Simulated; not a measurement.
# CH₇BClNSi: single points with varied inputs, part 2 of 2

Gaussian basis; the settings change from run to run. The steps go on from the part before.

## Step 8: CAM-B3LYP/def2-TZVPD

Options: D4 dispersion.

in.yaml reads:

```yaml
crystal:
  periodic: [false, false, false]
  atoms:
    - {symbol: C, position_ang: [-1.646204, 0.336067, -1.114484]}
    - {symbol: Si, position_ang: [-0.432077, -0.778119, -0.218845]}
    - {symbol: B, position_ang: [0.829714, 0.282568, 0.946638]}
    - {symbol: N, position_ang: [2.205496, 0.120821, 0.942075]}
    - {symbol: Cl, position_ang: [0.146168, 1.502872, 2.051377]}
    - {symbol: H, position_ang: [-1.124602, 1.016099, -1.791549]}
    - {symbol: H, position_ang: [-2.360045, -0.247946, -1.698850]}
    - {symbol: H, position_ang: [-2.202989, 0.939057, -0.393693]}
    - {symbol: H, position_ang: [0.348475, -1.587320, -1.205204]}
    - {symbol: H, position_ang: [-1.178446, -1.745283, 0.638203]}
    - {symbol: H, position_ang: [2.825750, 0.648967, 1.535669]}
    - {symbol: H, position_ang: [2.665761, -0.542788, 0.342662]}
basis:
  gaussian: {orbitals: def2-TZVPD}
hamiltonian: {xc: {name: CAM-B3LYP}, dispersion: d4}
output: {forces: true}
```

Command:

```
dft run in.yaml --threads 4 --pin off --events-out ev --progress --plain --max-ram 10444MiB
```

The program printed:

```text
Functional definition: CAM-B3LYP
  name "CAM-B3LYP"
  cite "Yanai, Tew & Handy, Chem. Phys. Lett. 393, 51 (2004) doi:10.1016/j.cplett.2004.06.011"
  cite "Iikura, Tsuneda, Yanai & Hirao, J. Chem. Phys. 115, 3540 (2001) doi:10.1063/1.1383587"
  cite "Becke, Phys. Rev. A 38, 3098 (1988) doi:10.1103/PhysRevA.38.3098"
  cite "Lee, Yang & Parr, Phys. Rev. B 37, 785 (1988) doi:10.1103/PhysRevB.37.785"
  cite "Vosko, Wilk & Nusair, Can. J. Phys. 58, 1200 (1980) doi:10.1139/p80-159"
  parameter alpha = 0.19
  parameter beta = 0.46
  parameter omega = 0.33/bohr
  parameter ac = 0.81
  # Exact exchange under (alpha + beta erf(omega r))/r, Becke's under what is left of 1/r.
  exchange = (1 - alpha - beta)*b88_x + beta*b88_x_sr(omega) + alpha*exact_x + beta*exact_x_lr(omega)
  correlation = (1 - ac)*vwn5_c + ac*lyp_c
1455 factors; their error is unknown
603 factors; integrals over basis functions are off by at most 3.7e-5 eV
mean field evaluation 1: about -23712.6600 eV, gradient 6.5e1 eV
mean field evaluation 2: about -23711.0326 eV, gradient 6.9e1 eV
mean field evaluation 4: about -23720.9840 eV, gradient 3.1e0 eV
mean field evaluation 8: about -23721.0052 eV, gradient 1.3e-1 eV
mean field evaluation 16: about -23721.0185 eV, gradient 2.3e-4 eV
mean field -23721.01852039 eV, -871.7313519404 hartree, gradient 1.6e-5 eV, S^2 0.000000; 0 other end points of the search recorded, 0 dependent functions left out
the calculation of the forces begins
reference -23721.01868594 eV, -871.7313580244 hartree; 28, 28 occupied and 235, 235 virtual orbitals, 1455 factors
Total energy: -23721.25387928 eV, -871.7400012201 hartree
Atom 0 at    -1.646204     0.336067    -1.114484 Å, force     0.024656    -0.022962     0.023384 eV/Å
Atom 1 at    -0.432077    -0.778119    -0.218845 Å, force    -0.009830    -0.099826    -0.003399 eV/Å
Atom 2 at     0.829714     0.282568     0.946638 Å, force     0.061832    -0.091879    -0.088056 eV/Å
Atom 3 at     2.205496     0.120821     0.942075 Å, force    -0.102538     0.009745    -0.002310 eV/Å
Atom 4 at     0.146168     1.502872     2.051377 Å, force    -0.014855     0.054508     0.052841 eV/Å
Atom 5 at    -1.124602     1.016099    -1.791549 Å, force    -0.041416    -0.033606     0.032903 eV/Å
Atom 6 at    -2.360045    -0.247946    -1.698850 Å, force     0.038379     0.047538     0.030967 eV/Å
Atom 7 at    -2.202989     0.939057    -0.393693 Å, force     0.023809    -0.031769    -0.057025 eV/Å
Atom 8 at     0.348475    -1.587320    -1.205204 Å, force    -0.064837     0.078550     0.087468 eV/Å
Atom 9 at    -1.178446    -1.745283     0.638203 Å, force     0.066109     0.089903    -0.078601 eV/Å
Atom 10 at     2.825750     0.648967     1.535669 Å, force     0.002981    -0.001511    -0.000051 eV/Å
Atom 11 at     2.665761    -0.542788     0.342662 Å, force     0.015711     0.001310     0.001879 eV/Å
Dipole moment:     0.414187    -0.086736    -0.183411 e Å
```

It took 7 s on 4 threads of Intel Xeon at 2.80GHz, shared host; peak memory 1.1 GiB.

Largest force 0.141 eV/Å, dipole 2.22 D.

## Step 9: SPW92/def2-mTZVP

Changes to in.yaml since step 8:

```diff
@@ -16,4 +16,3 @@
 basis:
-  gaussian: {orbitals: def2-TZVPD}
-hamiltonian: {xc: {name: CAM-B3LYP}, dispersion: d4}
-output: {forces: true}
+  gaussian: {orbitals: def2-mTZVP}
+hamiltonian: {xc: {name: SPW92}}
```

The command is unchanged.

The program printed:

```text
Functional definition: SPW92
  name "SPW92"
  cite "Dirac, Proc. Camb. Phil. Soc. 26, 376 (1930) doi:10.1017/S0305004100016108"
  cite "Slater, Phys. Rev. 81, 385 (1951) doi:10.1103/PhysRev.81.385"
  cite "Perdew & Wang, Phys. Rev. B 45, 13244 (1992) doi:10.1103/PhysRevB.45.13244"
  exchange = slater_x
  correlation = pw_c
1247 factors; their error is unknown
mean field evaluation 1: about -23600.1043 eV, gradient 9.4e1 eV
mean field evaluation 2: about -23557.2562 eV, gradient 1.5e2 eV
mean field evaluation 4: about -23617.7374 eV, gradient 1.8e1 eV
mean field evaluation 8: about -23618.5085 eV, gradient 2.5e-1 eV
mean field evaluation 16: about -23618.4684 eV, gradient 3.8e-4 eV
mean field -23618.46843643 eV, -867.9627058660 hartree, gradient 2.9e-5 eV, S^2 0.000000; 0 other end points of the search recorded, 0 dependent functions left out
reference -23618.46848025 eV, -867.9627074764 hartree; 28, 28 occupied and 94, 94 virtual orbitals, 1247 factors
Total energy: -23618.46848025 eV, -867.9627074764 hartree
```

Run time: 0.75 s. Hardware: 4 threads of Intel Xeon at 2.80GHz, shared host.

## Step 10: B2PLYP/cc-pVTZ-DK

This run has the search for lower states set to off.

Changes to in.yaml since step 9:

```diff
@@ -16,3 +16,5 @@
 basis:
-  gaussian: {orbitals: def2-mTZVP}
-hamiltonian: {xc: {name: SPW92}}
+  gaussian: {orbitals: cc-pVTZ-DK}
+hamiltonian: {xc: {name: B2PLYP}}
+scf: {lower_state_search: off}
+output: {forces: true}
```

The command is unchanged.

The program printed:

```text
Functional definition: B2PLYP
  name "B2PLYP"
  cite "Grimme, J. Chem. Phys. 124, 034108 (2006) doi:10.1063/1.2148954"
  cite "Becke, Phys. Rev. A 38, 3098 (1988) doi:10.1103/PhysRevA.38.3098"
  cite "Lee, Yang & Parr, Phys. Rev. B 37, 785 (1988) doi:10.1103/PhysRevB.37.785"
  parameter a = 0.53
  parameter c = 0.27
  exchange = (1 - a)*b88_x + a*exact_x
  correlation = (1 - c)*lyp_c + c*(mp2_os + mp2_ss)
these checks for a lower state are left out or cut short: starts, cluster_reference, orbital_swaps, neighbouring_geometries, increment
1460 factors; integrals over basis functions are off by at most 8.4e-4 eV
mean field evaluation 1: about -23755.3235 eV, gradient 5.6e1 eV
mean field evaluation 2: about -23755.4804 eV, gradient 5.6e1 eV
mean field evaluation 4: about -23761.7852 eV, gradient 5.2e0 eV
mean field evaluation 8: about -23761.8510 eV, gradient 3.2e-1 eV
mean field evaluation 16: about -23761.8513 eV, gradient 6.2e-5 eV
mean field -23761.85128768 eV, -873.2319284610 hartree, gradient 4.3e-6 eV, S^2 0.000000; 0 other end points of the search recorded, 0 dependent functions left out
13 core orbitals not correlated: weight in the atoms' cores, before any rotation towards them, 1.000 or more for the frozen orbitals, at most 0.000 for the correlated occupied ones
reference -23761.85147543 eV, -873.2319353607 hartree; 15, 15 occupied and 228, 228 virtual orbitals, 1460 factors
second order -26.64907154 eV of doubles, -0.00000000 eV of singles
the calculation of the forces begins
Total energy: -23769.04672475 eV, -873.4963558959 hartree
Relativity: scalar
Atom 0 at    -1.646204     0.336067    -1.114484 Å, force    -0.164740     0.133492    -0.115761 eV/Å
Atom 1 at    -0.432077    -0.778119    -0.218845 Å, force     0.084801    -0.241973     0.052870 eV/Å
Atom 2 at     0.829714     0.282568     0.946638 Å, force    -0.037027    -0.101141    -0.102671 eV/Å
Atom 3 at     2.205496     0.120821     0.942075 Å, force     0.190253    -0.031720    -0.011540 eV/Å
Atom 4 at     0.146168     1.502872     2.051377 Å, force    -0.080980     0.166698     0.158044 eV/Å
Atom 5 at    -1.124602     1.016099    -1.791549 Å, force    -0.061031    -0.058089     0.056085 eV/Å
Atom 6 at    -2.360045    -0.247946    -1.698850 Å, force     0.059158     0.070478     0.047356 eV/Å
Atom 7 at    -2.202989     0.939057    -0.393693 Å, force     0.044106    -0.053920    -0.084446 eV/Å
Atom 8 at     0.348475    -1.587320    -1.205204 Å, force    -0.054940     0.048445     0.057000 eV/Å
Atom 9 at    -1.178446    -1.745283     0.638203 Å, force     0.041474     0.058861    -0.063608 eV/Å
Atom 10 at     2.825750     0.648967     1.535669 Å, force    -0.017332    -0.027525    -0.028925 eV/Å
Atom 11 at     2.665761    -0.542788     0.342662 Å, force    -0.003741     0.036391     0.035597 eV/Å
Dipole moment:     0.438188    -0.071453    -0.167442 e Å
Checks for a lower state left out: starts, cluster_reference, orbital_swaps, neighbouring_geometries, increment
```

Wall time 12 s (4 threads of Intel Xeon at 2.80GHz, shared host); peak memory 0.85 GiB.

Largest force 0.262 eV/Å, dipole 2.28 D.

## Step 11: The runs in one table

```
               level  charge  multiplicity               geometry  functions  energy (eV)     time
 LC-wPBE/aug-cc-pVTZ       0             1                relaxed        399   -23714.504      9 s
       SPW92/cc-pVDZ       0             1                 shaken        113   -23609.248    0.8 s
      wB97/6-31++G**       0             1  relaxed, point charge        145   -23718.679    2.5 s
   revPBE/def2-mTZVP       0             1                relaxed        122   -23716.501    1.8 s
     PBE0-DH/cc-pVTZ       0             1                 scaled        256   -23707.906     11 s
   PBE0/ANO-RCC-VTZP      -1             2                 shaken        256   -23767.111  4.5 min
CAM-B3LYP/def2-TZVPD       0             1                relaxed        263   -23721.254      7 s
    SPW92/def2-mTZVP       0             1                relaxed        122   -23618.468   0.75 s
   B2PLYP/cc-pVTZ-DK       0             1                relaxed        256   -23769.047     12 s
```

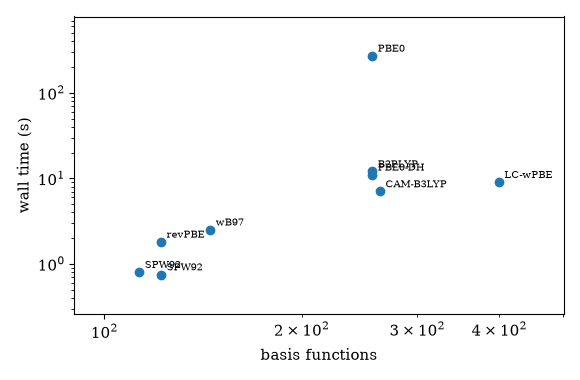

Wall time against the number of basis functions (shared host).

## Step 12: Summary of results

The summary covers parts 1 to 2.

| quantity | value |
| --- | --- |
| runs | 9 |
| quickest | SPW92/def2-mTZVP, 0.75 s |
| slowest | PBE0/ANO-RCC-VTZP, 4.5 min |
| spread of total energies, same state and geometry | 150.6 eV |
| dipole, same state and geometry | 2.22 to 2.28 D |

**Reading.** Run time spans a factor of 361, from SPW92/def2-mTZVP to PBE0/ANO-RCC-VTZP. The jobs differ in tasks and options as well as level. The totals spread over 151 eV; they can't be compared across methods or bases. Some of these runs are scalar-relativistic and others not, which shifts the totals of all-electron atoms past neon by several eV an atom and more; core potentials, where a basis has them, take the core out of the total altogether. At the PBE0-D4/def2-TZVP geometry and in the same state, the sound runs without point charges leave forces up to 0.26 eV/Å (B2PLYP/cc-pVTZ-DK), against 31.7 eV/Å where the atoms were moved. At that geometry and state the dipole changes by 3 % between the lowest and highest value.
